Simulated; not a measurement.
## Where Hf_Ca puts its levels in the gap of CaO (Fm-3m)

Aim: at which Fermi levels does Hf_Ca in CaO (Fm-3m) change its charge? The model is a cell of 54 host atoms with 1 Ca taken out and 1 Hf put in.

Main program and level: unnamed code; place-levels on r2SCAN runs: charge-transition levels and formation energies with image-charge correction and potential alignment at the atomic sites; PAW set soft_1.

## (1) Starting point

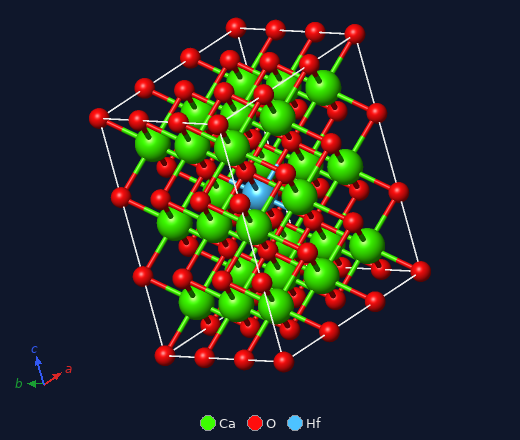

The starting structure, seen from a free direction (calcium green, oxygen red, hafnium blue). Bonds to atoms that aren't drawn are left out. Some periodic images of atoms are drawn too.

The cell holds 54 atoms: 26 Ca, 27 O and 1 Hf. Its edges and angles: a = 10.173 Å, b = 10.173 Å, c = 10.173 Å, α = 60.0°, β = 60.0°, γ = 60.0°. It derives from CaO (space group Fm-3m). Nearest the centre at fractional (0.667, 0.667, 0.333): Hf51 at 0.00 Å, O32 at 2.40 Å, O28 at 2.40 Å, O44 at 2.40 Å, O34 at 2.40 Å, O46 at 2.40 Å, O50 at 2.40 Å, Ca45 at 3.39 Å.

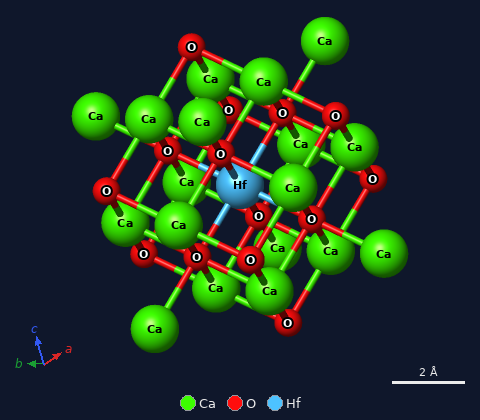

The atoms within 5 Å of the centre.

Coordinates:

```xyz
54
Lattice="0.0000 7.1931 7.1931 7.1931 0.0000 7.1931 7.1931 7.1931 0.0000" Properties=species:S:1:pos:R:3 pbc="T T T"
Ca    0.0000    0.0000    0.0000
O     2.3977    2.3977    2.3977
Ca    2.3977    2.3977    0.0000
O     4.7954    4.7954    2.3977
Ca    4.7954    4.7954    0.0000
O     7.1931    7.1931    2.3977
Ca    2.3977    0.0000    2.3977
O     4.7954    2.3977    4.7954
Ca    4.7954    2.3977    2.3977
O     7.1931    4.7954    4.7954
Ca    7.1931    4.7954    2.3977
O     9.5908    7.1931    4.7954
Ca    4.7954    0.0000    4.7954
O     7.1931    2.3977    7.1931
Ca    7.1931    2.3977    4.7954
O     9.5908    4.7954    7.1931
Ca    9.5908    4.7954    4.7954
O    11.9885    7.1931    7.1931
Ca    0.0000    2.3977    2.3977
O     2.3977    4.7954    4.7954
Ca    2.3977    4.7954    2.3977
O     4.7954    7.1931    4.7954
Ca    4.7954    7.1931    2.3977
O     7.1931    9.5908    4.7954
Ca    2.3977    2.3977    4.7954
O     4.7954    4.7954    7.1931
Ca    4.7954    4.7954    4.7954
O     7.1931    7.1931    7.1931
Ca    7.1931    7.1931    4.7954
O     9.5908    9.5908    7.1931
Ca    4.7954    2.3977    7.1931
O     7.1931    4.7954    9.5908
Ca    7.1931    4.7954    7.1931
O     9.5908    7.1931    9.5908
Ca    9.5908    7.1931    7.1931
O    11.9885    9.5908    9.5908
Ca    0.0000    4.7954    4.7954
O     2.3977    7.1931    7.1931
Ca    2.3977    7.1931    4.7954
O     4.7954    9.5908    7.1931
Ca    4.7954    9.5908    4.7954
O     7.1931   11.9885    7.1931
Ca    2.3977    4.7954    7.1931
O     4.7954    7.1931    9.5908
Ca    4.7954    7.1931    7.1931
O     7.1931    9.5908    9.5908
Ca    7.1931    9.5908    7.1931
O     9.5908   11.9885    9.5908
Ca    4.7954    4.7954    9.5908
O     7.1931    7.1931   11.9885
Hf    7.1931    7.1931    9.5908
O     9.5908    9.5908   11.9885
Ca    9.5908    9.5908    9.5908
O    11.9885   11.9885   11.9885
```

Screening for the image-charge correction: ε∞ = 3.85, ε0 = 16.67, computed on the host (DFPT, PBEsol, on the r2SCAN cell), and a cell off the functional's own equilibrium shifts the ionic part.

The cell's shortest repeat is 10.2 Å.

## (2) The runs of each charge state

A transition level is the Fermi level at which two charge states cost the same, so each charge needs its own total energy, at its own relaxed structure.

Each atom starts 0.05 Å or so off its site in a random direction: a symmetric start keeps its symmetry, and would miss off-centre moves and Jahn–Teller distortions. Forces are taken at one point at (¼, ¼, ¼). The cell holds 1 electron more than the neutral one, with a uniform background that keeps it neutral on the whole. The electron count is odd, so at least one spin is unpaired; this run locks the moment at 1 μB.

The sampling was tested on the host first: at the k-points planned (1x1x1 shifted 0.25 0.25 0.25) its energy lies 0.005 eV an atom from the dense-mesh value, under the bound of 0.02 eV set for this test; that bounds the host's error, not the defect's.

One of the inputs; charge, spin and start change from state to state.

File qm1_M1.relax/input.yaml:

```yaml
crystal:
  lattice:
    - [0.0, 2.39769239, 2.39769239]
    - [2.39769239, 0.0, 2.39769239]
    - [2.39769239, 2.39769239, 0.0]
  atoms:
    - { symbol: Ca, position: [0.0, 0.0, 0.0] }
    - { symbol: O, position: [0.5, 0.5, 0.5] }
  supercell: [3, 3, 3]
  defects: [{ substitution: { at: 50, symbol: Hf } }]
total_charge: -1
basis:
  ecutwfc: 500
  xc_grid: 2
hamiltonian:
  xc: r2scan
  pseudopotentials: { kind: paw, paw: { folder: soft_1 } }
kpoints:
  mp_grid: { grid: [1, 1, 1], shift: [0.25, 0.25, 0.25] }
magnetization:
  spin_polarized: true
  initial_magnetization: 1
  spin_locking: { lock_magnetization: hard }
scf:
  occupations: { method: fixed }
  max_iter: 60
output:
  forces: true
  charged_corrections: { epsilon: 3.85, static_epsilon: 16.67 }
relax:
  f_tol: 0.02
  max_steps: 80
  random_displacement: { amplitude: 0.05, seed: 2865 }
checkpoint:
  write: "../qm1_M1.relax.run"
  compress: false
  write_wavefunctions: true
  write_every: 100000
```

Started as:

```console
$ dft run input.yaml --threads 4 --pin off --max-ram 15073MiB --backend cpu --events-out ev --progress --plain --runs-dir out
```

Defect states can disperse in a cell of this size, so the energy is taken again at a 2×2×2 shifted mesh, on the relaxed structure.

The run of this state that the levels use, under r2SCAN:

File qm1_M1.point/input.yaml:

```yaml
crystal:
  checkpoint: "../qm1_M1.relax.run"
  host: checkpoint
total_charge: -1
basis:
  ecutwfc: 500
  xc_grid: 2
hamiltonian:
  xc: r2scan
  pseudopotentials: { kind: paw, paw: { folder: soft_1 } }
kpoints:
  mp_grid: { grid: [2, 2, 2], shift: [0.5, 0.5, 0.5] }
magnetization:
  spin_polarized: true
  initial_magnetization: 1
  spin_locking: { lock_magnetization: hard }
scf:
  occupations: { method: fermi_dirac, width: 0.01 }
  max_iter: 60
output:
  forces: true
  eigenvalues: true
  charged_corrections:
    epsilon: 3.85
    static_epsilon: 16.67
    defect_position: [0.666667, 0.666667, 0.333333]
  eigenstates: { localisation: true }
  populations: true
  efg: {}
  band_densities: [{ bands: [v1, v1] }, { bands: [c1, c1] }]
  write_density: true
  write_potential: true
  volumetric_format: npy
  elf: true
checkpoint:
  read: "../qm1_M1.relax.run"
  write: "../qm1_M1.point.run"
  compress: false
  write_wavefunctions: false
  write_every: 100000
```

Relaxations under r2SCAN at one point at (¼, ¼, ¼); times on 4 threads of Arm Neoverse V2, shared host:

```
charge  moment (μB)  occupations    outcome  steps  largest displacement against the far atoms (Å)     time
    −1            1        fixed  converged      6                                            0.15  6.4 min
     0            0        fixed  converged      9                                            0.24  2.3 min
    +1            1        fixed  converged      6                                            0.25  4.1 min
    +2            0        fixed  converged      5                                            0.25     79 s
     0            2        fixed  converged     11                                            0.21  8.4 min
```

Single points under r2SCAN at a 2×2×2 shifted mesh; times on 4 threads of Arm Neoverse V2, shared host:

```
charge  moment (μB)  occupations    outcome     time
    −1            1  fermi-dirac  converged  8.2 min
     0            0  fermi-dirac  converged     96 s
    +1            1  fermi-dirac  converged  3.7 min
    +2            0  fermi-dirac  converged     80 s
     0            2  fermi-dirac  converged  4.9 min
```

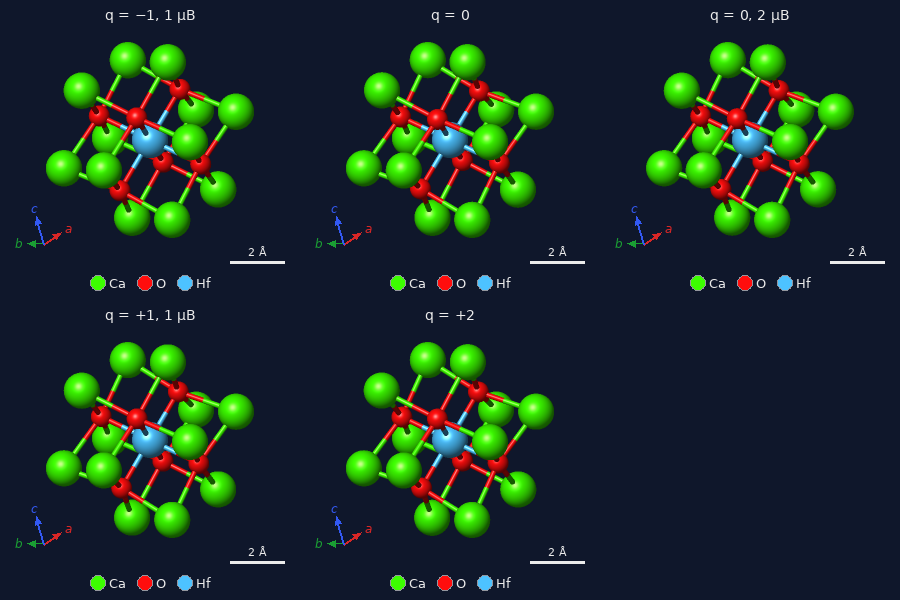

The structures near the centre after relaxation with r2SCAN, by charge.

Distances (Å) from Hf51 to the nearest atoms after relaxation with r2SCAN:

```
charge  moment (μB)      1.      2.      3.      4.      5.      6.
    −1            1  O 2.24  O 2.24  O 2.24  O 2.24  O 2.24  O 2.24
     0            0  O 2.16  O 2.16  O 2.19  O 2.19  O 2.19  O 2.19
     0            2  O 2.19  O 2.19  O 2.20  O 2.20  O 2.20  O 2.20
    +1            1  O 2.15  O 2.15  O 2.17  O 2.17  O 2.17  O 2.18
    +2            0  O 2.14  O 2.14  O 2.14  O 2.14  O 2.14  O 2.14
```

## (3) Placing the levels, r2SCAN

A charged cell interacts with its images and the background, and its potential has another zero than the host's. place-levels removes the first by a point-charge model, screened by the static dielectric constant since the ions have relaxed around the charge, and the second by comparing potentials at atoms far from the defect.

The host is a run of the defect-free crystal in the same cutoffs, grids and k-points, so that basis and sampling errors cancel in part in the differences. The host is run in a cell of 2 atoms on a matching mesh. Its band edges are searched through the zone by a band path, so the gap is smaller than, or equal to, that on the mesh. Chemical potentials are energies per atom of Ca (fcc) and Hf (hcp), run with the same functional and cutoff.

File levels.point.yaml:

```yaml
host:
  run: host.point.run
states: [qm1_M1.point.run, q0.point.run, qp1_M1.point.run, qp2.point.run, q0_M2.point.run]
geometry_from:
  qm1_M1.point.run: qm1_M1.relax.run
  q0.point.run: q0.relax.run
  qp1_M1.point.run: qp1_M1.relax.run
  qp2.point.run: qp2.relax.run
  q0_M2.point.run: q0_M2.relax.run
chemical_potentials:
  Ca:
    energy: -1821.671293
    dataset: <sha256 of the dataset>
  Hf:
    energy: -15733.791958
    dataset: "<sha256 of the dataset>"
epsilon: 3.85
static_epsilon: 16.67
vertical:
  - { from: qm1_M1.point.run, to: qm1_M1.point_neutral.run }
  - { from: qp1_M1.point.run, to: qp1_M1.point_neutral.run }
  - { from: qp2.point.run, to: qp2.point_neutral.run }
```

Started as:

```console
$ dft place-levels levels.point.yaml -- --threads 4 --pin off --max-ram 15073MiB
```

Numbers of over 12 decimals in the logs are rounded to 6 here.

The program printed:

```text
[... repeated set-up lines and file paths are left out, and long positions are rounded to six places ...]
(+2/+1) 4.013 eV above the valence edge, 0.185 eV under the conduction edge
(+1/0) 4.212 eV above the valence edge, in the conduction band
(0/-1) 4.262 eV above the valence edge (+4.681 eV without the band-filling correction), in the conduction band
formation energy of charge +2: -5.761 eV with the Fermi level at the valence edge
formation energy of charge +1: -1.748 eV with the Fermi level at the valence edge
formation energy of charge 0: +2.464 eV with the Fermi level at the valence edge
formation energy of charge -1: +6.726 eV with the Fermi level at the valence edge
vertical -1 to 0: no energy, since no alignment is typed
  the change from vertical[0].from (qm1_M1.point.run) to vertical[0].to (qm1_M1.point_neutral.run): by its spins about the atoms it stands at 0.667 0.666 0.334, with an rms radius of about 2.9 Å (1.7 1.7 1.7 Å across the planes of the cell's vectors); [...]
vertical +1 to 0: no energy, since no alignment is typed
  the change from vertical[1].from (qp1_M1.point.run) to vertical[1].to (qp1_M1.point_neutral.run): by its potential at epsilon 3.85 it stands at 0.666 0.667 0.333, with an rms radius of about 5.9 Å (3.4 3.4 3.4 Å across the planes of the cell's vectors); [...]
vertical +2 to 0: no energy, since no alignment is typed
  the change from vertical[2].from (qp2.point.run) to vertical[2].to (qp2.point_neutral.run): by its potential at epsilon 3.85 it stands at 0.667 0.666 0.333, with an rms radius of about 6.3 Å (3.7 3.7 3.7 Å across the planes of the cell's vectors); [...]
  edges by r2scan, gap 4.197 eV; the host is sampled to repeats of 20.35 Å
  the defect's cells are sampled to repeats of 20.35 Å, like sampling
  charge +2: -78573.2862 eV with its correction of +1.086 eV, at epsilon 16.67, aligned at sites: +0.2675 eV, mean over 21 atomic sites at or beyond 5.09 Å from the defect at [0.6667, 0.6667, 0.3333], with +0.000000 for the charge's moments and without [...]
  charge +1: -78561.8368 eV with its correction of +0.446 eV, at epsilon 16.67, aligned at sites: +0.3086 eV, mean over 21 atomic sites at or beyond 5.09 Å from the defect at [0.6667, 0.6667, 0.3333], with +0.000000 for the charge's moments and without [...]
  states[2] (qp1_M1.point.run): levels filled in part (TS 0.001 eV): its energy is of no whole electron's
  charge 0: +0.000 eV for its dipole among its images, +0.000 omitted
  states[1] (q0.point.run): levels filled in part (TS 0.002 eV): its energy is of no whole electron's
  charge -1: -78538.0694 eV with its correction of -0.213 eV, at epsilon 16.67, aligned at sites: +0.3507 eV, mean over 21 atomic sites at or beyond 5.09 Å from the defect at [0.6667, 0.6667, 0.3333], with +0.000000 for the charge's moments and without [...]
  states[0] (qm1_M1.point.run): levels filled in part (TS 0.003 eV): its energy is of no whole electron's
  charge 0: states[4] (q0_M2.point.run) stands 0.261 eV higher, with a moment of 2.00 μB against 0.00
  states[4] (q0_M2.point.run): levels filled in part (TS 0.002 eV): its energy is of no whole electron's
  of states[3] (qp2.point.run): it parts from the run at its places by a charge that spreads by about 3.7 Å along one vector (1.4 Å or more is wide), by its potential at epsilon 3.85, taken for that of held ions (one typed too small widens it), where the cell [...]
  of states[2] (qp1_M1.point.run): how wide its charge is, is not read beside other atoms or cores, and a band state would take no correction. [...]
  of states[1] (q0.point.run): its alignment with the host at atomic sites is doubtful: the cell is too small to show whether the defect's potential has decayed: take a larger one
  of states[0] (qm1_M1.point.run): it parts from the run at its places by a charge that spreads by about 1.7 Å along one vector (1.4 Å or more is wide), by the spins about the atoms, where the cell does not tell a trapped carrier from a band state. [...]
  of states[4] (q0_M2.point.run): its alignment with the host at atomic sites is doubtful: the cell is too small to show whether the defect's potential has decayed: take a larger one; [...]
  vertical[0].from (qm1_M1.point.run): levels filled in part (TS 0.003 eV): its energy is of no whole electron's
  of vertical[0].from (qm1_M1.point.run): its moments are held at its close (magnetization.spin_locking), by a field of 0.068 eV a Bohr magneton, and its energy and levels are of the state that this holds: a run that lets them go can end lower; [...]
  vertical[0].to (qm1_M1.point_neutral.run): levels filled in part (TS 0.009 eV): its energy is of no whole electron's
  vertical[1].from (qp1_M1.point.run): levels filled in part (TS 0.001 eV): its energy is of no whole electron's
  of vertical[1].from (qp1_M1.point.run): its moments are held at its close (magnetization.spin_locking), by a field of 0.065 eV a Bohr magneton, and its energy and levels are of the state that this holds: a run that lets them go can end lower; [...]
  vertical[1].to (qp1_M1.point_neutral.run): levels filled in part (TS 0.005 eV): its energy is of no whole electron's
  of vertical[2].from (qp2.point.run): it parts from the run at its places by a charge that spreads by about 3.7 Å along one vector (1.4 Å or more is wide), by its potential at epsilon 3.85, taken for that of held ions (one typed too small widens it), where [...]
  vertical[2].to (qp2.point_neutral.run): levels filled in part (TS 0.007 eV): its energy is of no whole electron's
```

It took 0.42 s on 4 threads of Arm Neoverse V2, shared host.

[end of part 1 of 2]

[Logs are printed without paths, hosts, clocks, repeated set-up lines and the standing remarks that a program may print on its own settings, such as how far it seeks lower states.]

[Hosts, paths, dates, database ids (printed as entryN), source tags and the programs' standing remarks are cut or masked in the printed files.]

[Where a table of states has a column of steps, it counts the stored structures, which are thinned; the runs took as many ionic steps or more.]

[A defect's name tells the site on which it was built; relaxed atoms can leave that site.]

[For some hosts the program warned that the k-mesh of the response run may be too coarse for force constants and the static dielectric constant; such warnings are not shown here.]
